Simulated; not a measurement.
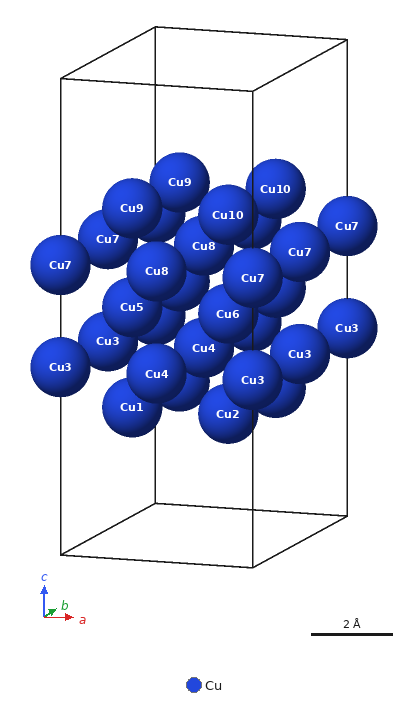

The input geometry (spheres-only view of the 1 × 2 repeat of the cell, with the vacuum cut short, seen slightly off an axis; atoms are numbered from 1 in the order of the input). An atom can appear more than once, as a periodic image.

**Run report: Cu, single-point calculation**

Cu (slab, 10 atoms in the cell), computed with DFT PBE+D3(BJ), scalar-relativistic, plane waves, PAW, PAW set soft_1, no spin polarisation.

The structure derives from an entry of the Crystallography Open Database. Figures and captions count atoms from 1; the log counts them from 0 in places.

### Input
```yaml
crystal:
  lattice:
    - [5.0378287988, 0.0, 0.0]
    - [0.0, 3.5622829061, 0.0]
    - [0.0, 0.0, 23.7695828997]
  atoms:
    - { symbol: Cu, position: [0.25, 0.5, 0.1682822966] }
    - { symbol: Cu, position: [0.75, 0.5, 0.1682822966] }
    - { symbol: Cu, position: [0.0, 0.0, 0.2212683841] }
    - { symbol: Cu, position: [0.5, 0.0, 0.2212683841] }
    - { symbol: Cu, position: [0.25, 0.5, 0.2745893242] }
    - { symbol: Cu, position: [0.75, 0.5, 0.2745893242] }
    - { symbol: Cu, position: [0.0, 0.0, 0.3296597603] }
    - { symbol: Cu, position: [0.5, 0.0, 0.3296597603] }
    - { symbol: Cu, position: [0.25, 0.5, 0.3794590312] }
    - { symbol: Cu, position: [0.75, 0.5, 0.3794590312] }
basis:
  ecutwfc: 420
kpoints:
  mp_grid: { grid: [5, 8, 1] }
hamiltonian:
  xc: pbe
  pseudopotentials: { kind: paw, paw: { folder: soft_1 } }
  dispersion: d3bj
scf:
  occupations: { method: gaussian, width: 0.1 }
output:
  forces: true
  eigenvalues: true
efield:
  axis: 3
  dipole_correction: true
  ramp_width: 0.04
```

Hardware: 4 threads of Arm Neoverse V2, 24 GiB of memory available, shared host.

Launched with:
```bash
dft run input.yaml --threads 4 --pin off --max-ram 12288MiB --backend cpu --events-out ev --progress --plain --runs-dir out
```

### What the program printed
```
Engine: dft, aarch64-unknown-linux-gnu
Pseudopotentials: kind: paw
Pseudopotential: Cu, paw, valence charge 19, recommended cutoff 420 eV (normal), [file]
Functional definition: PBE
  parameter kappa = 0.804
  parameter beta = 0.06672455060314922
  exchange = pbe_x(kappa = kappa, mu = beta*pi^2/3)
  correlation = pbe_c(beta = beta)
Crystal: 10 atoms, lattice volume = 426.573 Å³
Basis set: ecut = 420 eV, 8337 PW (Γ), exchange–correlation on 72×48×320 points (8 copies of the dense FFT grid, shifted against one another)
Bands: 114, of which v1, the nominal top of the filled ones, is band 95 counted from 1 (94 counted from 0)
Symmetry: 8 space group operations
Space group: Pmm2 (ITA 25), of the structure as read, at distance tolerance 7.5e-5 Å
k-points: 15 of 40
Non-local potential: Cu, projectors of the file, l = 0: 3, l = 1: 2, l = 2: 3, l = 3: 1
PAW form: soft (Blöchl's): semilocal exchange-correlation on the pseudo side does not see the compensation charge
PAW one-centre angular grid: Cu, 590 points (default); XC on 64 Gauss nodes
Initial density: superposition of atomic densities (neutral atoms: chi_scale 0, normalization atom)
Initial wavefunctions: pseudopotential atomic-orbital guess
Functional: x = pbe(κ = 0.804, μ = 0.2195149727645171), c = pbe(β = 0.06672455060314922)
SCF iter   1: F=—  HF=-66260.016270 eV  |F-HF|=—  |Δ(HF+E_count)|=         —  Δρ=1.28e-1  dr2=4.26e1  ethr=3.10e-3  p=-0.000 e·Å  D=-1.06e-5 V/Å  ΔV_dip=0.00 eV  dr2_dipole=2.13e-3  V_vac-E_F(+/−)=4.37/4.37 eV  ⟨swp⟩=9.1  Hψ=7907  notcnv=0  defer=24
efield: sawtooth ramp at fractional position 0.7539 (placed from the atoms, in the widest stretch of the axis that holds none; the zero of the levels goes with the place), width 0.0400; the density the first Hamiltonian is built on has a dipole p = -0.000 e·Å; the dipole correction subtracts the counter field D = -1.06e-5 V/Å, which shifts the + side's vacuum level by +0.00 eV against the − side's; the planar-averaged density in the ramp window peaks in size at 1.5e-5 e/Å³
preconditioner: auto → LDOS  [insulator: Δε(μ)=0.119 eV  Ē_g=7.157 eV  σ=0.100 eV  W_gap=0.60  n_scr=102 (ndim 8)  ℏωp=18.9 eV  f_vac=0.670  D(μ)=3.50/eV (n_scr^D=8)  ε∞_Penn≈7.9  β→1.0]
SCF iter   2: F=—  HF=-66309.858280 eV  |F-HF|=—  |Δ(HF+E_count)|=    4.98e1  Δρ=2.68e-1  dr2=1.70e2  ethr=3.10e-3  p=-0.012 e·Å  D=-4.96e-3 V/Å  ΔV_dip=0.12 eV  dr2_dipole=2.73e-2  V_vac-E_F(+/−)=2.95/2.83 eV  ⟨swp⟩=3.8  Hψ=5293  notcnv=0  defer=182  recentre
SCF iter   3: F=—  HF=-66252.714004 eV  |F-HF|=—  |Δ(HF+E_count)|=    5.71e1  Δρ=3.21e-2  dr2=2.84e0  ethr=3.10e-3  p=-0.002 e·Å  D=-1.05e-3 V/Å  ΔV_dip=0.03 eV  dr2_dipole=4.07e-4  V_vac-E_F(+/−)=4.50/4.48 eV  ⟨swp⟩=4.0  Hψ=4690  notcnv=0  defer=182
SCF iter   4: F=—  HF=-66252.217282 eV  |F-HF|=—  |Δ(HF+E_count)|=   4.97e-1  Δρ=1.50e-2  dr2=5.52e-1  ethr=1.49e-3  p=-0.004 e·Å  D=-1.81e-3 V/Å  ΔV_dip=0.04 eV  dr2_dipole=1.24e-7  V_vac-E_F(+/−)=4.41/4.37 eV  ⟨swp⟩=2.0  Hψ=3194  notcnv=0  defer=184
SCF iter   5: F=—  HF=-66252.129350 eV  |F-HF|=—  |Δ(HF+E_count)|=   8.79e-2  Δρ=2.91e-3  dr2=1.95e-2  ethr=2.91e-4  p=-0.003 e·Å  D=-1.20e-3 V/Å  ΔV_dip=0.03 eV  dr2_dipole=7.97e-5  V_vac-E_F(+/−)=4.43/4.40 eV  ⟨swp⟩=2.0  Hψ=2869  notcnv=0  defer=184
SCF iter   6: F=—  HF=-66252.142273 eV  |F-HF|=—  |Δ(HF+E_count)|=   1.29e-2  Δρ=1.70e-3  dr2=8.14e-3  ethr=1.03e-5  p=-0.004 e·Å  D=-1.60e-3 V/Å  ΔV_dip=0.04 eV  dr2_dipole=1.27e-5  V_vac-E_F(+/−)=4.37/4.33 eV  ⟨swp⟩=2.4  Hψ=2882  notcnv=0  defer=184
SCF iter   7: F=—  HF=-66252.140930 eV  |F-HF|=—  |Δ(HF+E_count)|=   1.34e-3  Δρ=5.76e-4  dr2=9.34e-4  ethr=4.28e-6  p=-0.002 e·Å  D=-1.05e-3 V/Å  ΔV_dip=0.02 eV  dr2_dipole=4.88e-7  V_vac-E_F(+/−)=4.37/4.35 eV  ⟨swp⟩=2.1  Hψ=2391  notcnv=0  defer=184
SCF iter   8: F=—  HF=-66252.140916 eV  |F-HF|=—  |Δ(HF+E_count)|=   1.36e-5  Δρ=2.19e-4  dr2=1.51e-4  ethr=4.92e-7  p=-0.003 e·Å  D=-1.24e-3 V/Å  ΔV_dip=0.03 eV  dr2_dipole=4.86e-7  V_vac-E_F(+/−)=4.37/4.34 eV  ⟨swp⟩=2.0  Hψ=2321  notcnv=0  defer=184
SCF iter   9: F=—  HF=-66252.140952 eV  |F-HF|=—  |Δ(HF+E_count)|=   3.62e-5  Δρ=1.64e-4  dr2=7.17e-5  ethr=7.94e-8  p=-0.003 e·Å  D=-1.13e-3 V/Å  ΔV_dip=0.03 eV  dr2_dipole=1.30e-8  V_vac-E_F(+/−)=4.37/4.34 eV  ⟨swp⟩=2.0  Hψ=2335  notcnv=0  defer=184
SCF iter  10: F=—  HF=-66252.140987 eV  |F-HF|=—  |Δ(HF+E_count)|=   3.49e-5  Δρ=5.00e-5  dr2=6.22e-6  ethr=3.78e-8  p=-0.003 e·Å  D=-1.20e-3 V/Å  ΔV_dip=0.03 eV  dr2_dipole=3.76e-10  V_vac-E_F(+/−)=4.37/4.34 eV  ⟨swp⟩=2.0  Hψ=2369  notcnv=0  defer=184
SCF iter  11: F=—  HF=-66252.140989 eV  |F-HF|=—  |Δ(HF+E_count)|=   2.15e-6  Δρ=1.06e-5  dr2=4.95e-7  ethr=3.27e-9  p=-0.003 e·Å  D=-1.20e-3 V/Å  ΔV_dip=0.03 eV  dr2_dipole=1.57e-9  V_vac-E_F(+/−)=4.37/4.34 eV  ⟨swp⟩=2.3  Hψ=2363  notcnv=0  defer=184
SCF iter  12: F=-66252.140991 eV  HF=-66252.140990 eV  |F-HF|=2.79e-7  |Δ(HF+E_count)|=   8.89e-7  Δρ=4.88e-6  dr2=6.59e-8  ethr=5.26e-11  p=-0.003 e·Å  D=-1.20e-3 V/Å  ΔV_dip=0.03 eV  dr2_dipole=5.85e-11  V_vac-E_F(+/−)=4.37/4.34 eV  ⟨swp⟩=16.4  Hψ=8825  notcnv=0
the search or the solves at the SCF's close seem to have found levels that the self-consistency loop had missed (the run counts 1). By its estimate they hold under 1e-12 electrons; where the run keeps them, the occupations were computed again with them
SCF 1 converged in 12 iterations: F = -66252.140991 eV  dr2 = 6.59e-8
  greatest PAW one-centre occupation: 1.000 electrons in one spin orbital (limit 2), on the Cu atom at site 1 (counted from 0), in its partial waves of l = 0
```

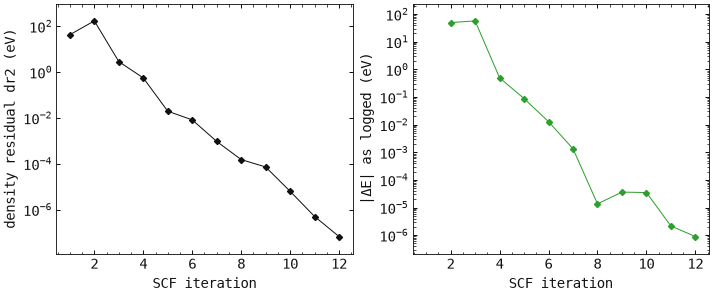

Convergence of the self-consistent field: density residual dr2 and size of the energy change against the SCF iteration. The residual comes down, with one marked jump up, by a factor of about 4, at step 2.

```
SCF converged after 12 iterations
Free energy (F): -66252.140991 eV
Harris-Foulkes:  -66252.140990 eV  (|F-HF|=2.79e-7)
Internal energy: -66252.122119 eV  (E = F + TS)
E sigma→0 (E₀):  -66252.131555 eV
Entropy (-TS):   -0.018872 eV (-1.887 meV/atom)
Fermi energy:    1.415838 eV
Dipole field:    D = -0.001192 V/Å  (p = -0.002810 e·Å, saw-weighted, corrected)
Work function:   Φ+ = 4.3723 eV   Φ− = 4.3440 eV
Levels:          The Fermi level and band energies are counted from a zero that moves with the ramp; work functions are not
--- Per-component energies (eV) ---
  E_band       = -6483.292363
  E_kinetic    = 2616.920373
  E_local      = -437394.708624  (includes V_loc(G=0)·N_el)
  E_nonlocal   = 8923.185568
  E_hartree    = 213853.140001
  E_xc         = -683.259674
  E_vxc        = -881.606840  (∫ρ·V_xc dr)
  E_paw        = -18170.824753  (= ΣΔE_a)
  E_vpaw       = -7453.358481  (= ΣTr[D̂ρ^β])
  E_aug_tail   = 0.009276  (compensation charges beyond the density's cutoff)
  E_efield     = 0.000002  (sawtooth field / dipole correction)
  E_vefield    = 0.004208  (∫n·V_field dr)
  E_ewald      = 164607.352650
  E_disp       = -3.936937  (pairwise vdW)
  E_smearing   = -0.018872  (= −TS)
  E_closure    = -0.000000  (closes the sum)
  Σ components = -66252.140991   (vs F -66252.140991, Δ=0.00e0)
--- Forces (eV/Å), atoms counted from 1 ---
  atom   1  Cu    -0.00000000     0.00000000     0.23566461
  atom   2  Cu    -0.00000000     0.00000000     0.23566461
  atom   3  Cu     0.00000000     0.00000000    -0.30109603
  atom   4  Cu     0.00000000     0.00000000    -0.30109603
  atom   5  Cu     0.00000000    -0.00000000    -0.00463849
  atom   6  Cu     0.00000000    -0.00000000    -0.00463849
  atom   7  Cu     0.00000000    -0.00000000     0.04316041
  atom   8  Cu     0.00000000    -0.00000000     0.04316041
  atom   9  Cu     0.00000000    -0.00000000     0.02688130
  atom  10  Cu     0.00000000    -0.00000000     0.02688130
  max |Σ_I F_I| component: 5.64e-5 eV/Å
--- Band table (eV; the first three rows and the last of 15) ---
  k-point 0: bands = ["-111.2458", "-111.2381", "-111.2210", "-111.2163", "-111.2071", "-111.2021", "-110.7380", "-110.7324", "-110.6940", "-110.6882", "-68.6795", "-68.6539", "-68.6362", "-68.6203", "-68.6176", "-68.6116", "-68.6012", "-68.6004", "-68.5991", "-68.5867", "-68.5836", "-68.5764", "-68.5722", "-68.5688", "-68.5597", "-68.5539", "-68.5526", "-68.5452", "-68.2124", "-68.1710", "-68.1461", "-68.1124", "-68.1093", "-68.1046", "-68.0716", "-68.0653", "-68.0628", "-68.0587", "-68.0332", "-68.0271", "-7.4876", "-5.4520", "-3.4952", "-3.4608", "-3.3977", "-3.2023", "-3.1912", "-2.9711", "-2.8963", "-2.7031", "-2.6768", "-2.5110", "-2.4918", "-2.3053", "-2.1800", "-2.0566", "-2.0189", "-1.9597", "-1.8438", "-1.7664", "-1.7546", "-1.5574", "-1.5385", "-1.5142", "-1.4346", "-1.3101", "-1.1015", "-1.0970", "-1.0186", "-0.9949", "-0.9718", "-0.8882", "-0.7160", "-0.7110", "-0.6954", "-0.6145", "-0.5957", "-0.5681", "-0.4668", "-0.3806", "-0.3705", "-0.3402", "-0.3318", "-0.2537", "-0.2320", "-0.1582", "-0.1488", "-0.0806", "-0.0780", "-0.0485", "-0.0031", "0.0168", "0.1417", "1.3749", "1.4809", "1.8880", "2.1369", "2.3210", "3.2090", "4.1652", "4.4037", "5.6619", "5.8251", "6.1395", "6.7976", "6.8451", "6.9204", "7.1076", "8.9452", "9.0480", "9.2394", "9.5743", "10.4408", "10.4570"]
  k-point 1: bands = ["-111.2456", "-111.2381", "-111.2211", "-111.2163", "-111.2072", "-111.2021", "-110.7381", "-110.7323", "-110.6940", "-110.6882", "-68.6805", "-68.6526", "-68.6374", "-68.6289", "-68.6125", "-68.6109", "-68.6066", "-68.6001", "-68.5898", "-68.5871", "-68.5838", "-68.5761", "-68.5738", "-68.5675", "-68.5599", "-68.5538", "-68.5530", "-68.5455", "-68.2122", "-68.1709", "-68.1461", "-68.1126", "-68.1091", "-68.1046", "-68.0714", "-68.0654", "-68.0630", "-68.0586", "-68.0330", "-68.0272", "-7.2984", "-5.2987", "-3.4106", "-3.4009", "-3.3699", "-3.2325", "-3.2057", "-2.9543", "-2.7913", "-2.7831", "-2.7437", "-2.7003", "-2.2310", "-2.1412", "-2.1000", "-2.0804", "-2.0107", "-1.9568", "-1.7872", "-1.7372", "-1.5072", "-1.5034", "-1.5005", "-1.4950", "-1.4576", "-1.3149", "-1.2593", "-1.1187", "-1.0729", "-1.0690", "-1.0472", "-0.8343", "-0.7461", "-0.7349", "-0.7291", "-0.6854", "-0.6670", "-0.5305", "-0.5025", "-0.4932", "-0.3377", "-0.3003", "-0.2910", "-0.2880", "-0.2872", "-0.1787", "-0.1692", "-0.1617", "-0.0578", "-0.0566", "-0.0121", "-0.0019", "0.1748", "1.4056", "1.5216", "2.0013", "2.3959", "2.5240", "3.0372", "3.6036", "4.5154", "5.4056", "5.8573", "5.9928", "6.2845", "6.9561", "7.0006", "7.3014", "8.4959", "9.2767", "9.3629", "9.6936", "9.9388", "10.0278"]
  k-point 2: bands = ["-111.2449", "-111.2381", "-111.2215", "-111.2163", "-111.2075", "-111.2021", "-110.7381", "-110.7324", "-110.6940", "-110.6882", "-68.6828", "-68.6495", "-68.6454", "-68.6280", "-68.6227", "-68.6093", "-68.5995", "-68.5961", "-68.5948", "-68.5837", "-68.5779", "-68.5772", "-68.5759", "-68.5650", "-68.5604", "-68.5541", "-68.5535", "-68.5462", "-68.2117", "-68.1706", "-68.1463", "-68.1132", "-68.1086", "-68.1048", "-68.0710", "-68.0657", "-68.0634", "-68.0584", "-68.0327", "-68.0273", "-6.7430", "-4.8716", "-3.3878", "-3.3756", "-3.3148", "-3.2500", "-3.1398", "-2.9134", "-2.8903", "-2.8193", "-2.6212", "-2.5332", "-2.1005", "-2.0547", "-2.0434", "-2.0010", "-1.8128", "-1.7882", "-1.6818", "-1.6284", "-1.4760", "-1.4654", "-1.4150", "-1.4115", "-1.3604", "-1.3451", "-1.3000", "-1.2940", "-1.2798", "-1.1520", "-1.0981", "-0.9049", "-0.8260", "-0.7866", "-0.7680", "-0.6969", "-0.6295", "-0.6207", "-0.6143", "-0.5415", "-0.4815", "-0.3667", "-0.3459", "-0.3450", "-0.2289", "-0.2038", "-0.1699", "-0.1179", "-0.0729", "-0.0329", "-0.0035", "0.0079", "0.2771", "1.2927", "1.4694", "1.6258", "2.2895", "3.0476", "3.0533", "3.3303", "4.5202", "4.5554", "6.2282", "6.3864", "6.7136", "6.7981", "7.5840", "7.8113", "7.8406", "7.8730", "7.9602", "9.2225", "9.2331", "9.5546"]
  k-point 14: bands = ["-111.2419", "-111.2401", "-111.2201", "-111.2183", "-111.2058", "-111.2041", "-110.7361", "-110.7343", "-110.6920", "-110.6902", "-68.6621", "-68.6437", "-68.6416", "-68.6399", "-68.6230", "-68.6141", "-68.6015", "-68.5900", "-68.5882", "-68.5868", "-68.5859", "-68.5751", "-68.5689", "-68.5682", "-68.5634", "-68.5628", "-68.5556", "-68.5549", "-68.1889", "-68.1690", "-68.1477", "-68.1275", "-68.1118", "-68.1100", "-68.0689", "-68.0675", "-68.0618", "-68.0601", "-68.0307", "-68.0292", "-4.1808", "-3.9924", "-3.6912", "-3.5023", "-3.2594", "-2.8342", "-2.7767", "-2.6785", "-2.6301", "-2.4463", "-2.2287", "-2.2203", "-2.2022", "-2.0568", "-1.9320", "-1.8850", "-1.8841", "-1.8609", "-1.8160", "-1.7576", "-1.7485", "-1.6546", "-1.6133", "-1.5188", "-1.4711", "-1.4645", "-1.4236", "-1.3532", "-1.3490", "-1.2099", "-1.1561", "-1.1230", "-1.0495", "-1.0277", "-0.9565", "-0.8948", "-0.8282", "-0.7752", "-0.7276", "-0.6882", "-0.6629", "-0.6526", "-0.6025", "-0.5296", "-0.4070", "-0.3854", "-0.3843", "-0.3788", "-0.2109", "-0.2027", "0.0895", "0.2352", "0.4544", "0.6772", "0.9000", "1.4609", "1.6774", "2.3885", "3.0754", "3.1714", "4.0547", "4.6026", "4.6628", "6.0373", "7.4766", "8.4036", "8.4198", "8.6543", "9.3523", "9.4708", "9.6745", "9.6790", "9.7082", "9.7374"]
```

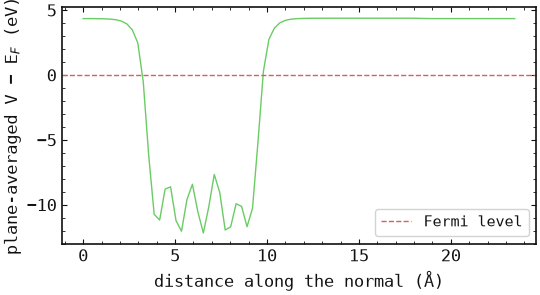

Plane average of the electrostatic potential energy of an electron across the cell, from the Fermi level. The vacuum level lies 4.37 eV above the Fermi level on the upper side and 4.34 eV on the lower.

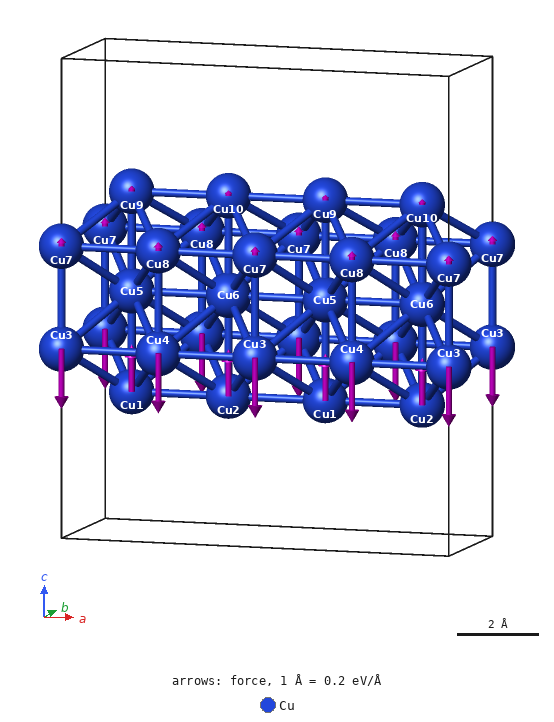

Forces on the atoms as pink arrows (ball-and-stick view of the 2 × 1 repeat of the cell, with the vacuum cut short, seen slightly off an axis; atoms are numbered from 1 in the order of the input); the smallest are left out. The largest act on Cu3, Cu4 (0.30 eV/Å); Cu1, Cu2 (0.24 eV/Å). The geometry is not a stationary point of this energy.

### Results in brief

```csv
quantity,value
outcome,converged
electrons treated,190
free energy,−66252.1410 eV
"work function, top face",4.37 eV
"work function, bottom face",4.34 eV
Fermi energy,1.416 eV
gap on the k-point mesh,none (metallic)
work function (upper face),4.37 eV
largest force (length of the vector),0.301 eV/Å
wall time,26 s (CPU time 1.7 min)
peak memory,1.4 GiB
```
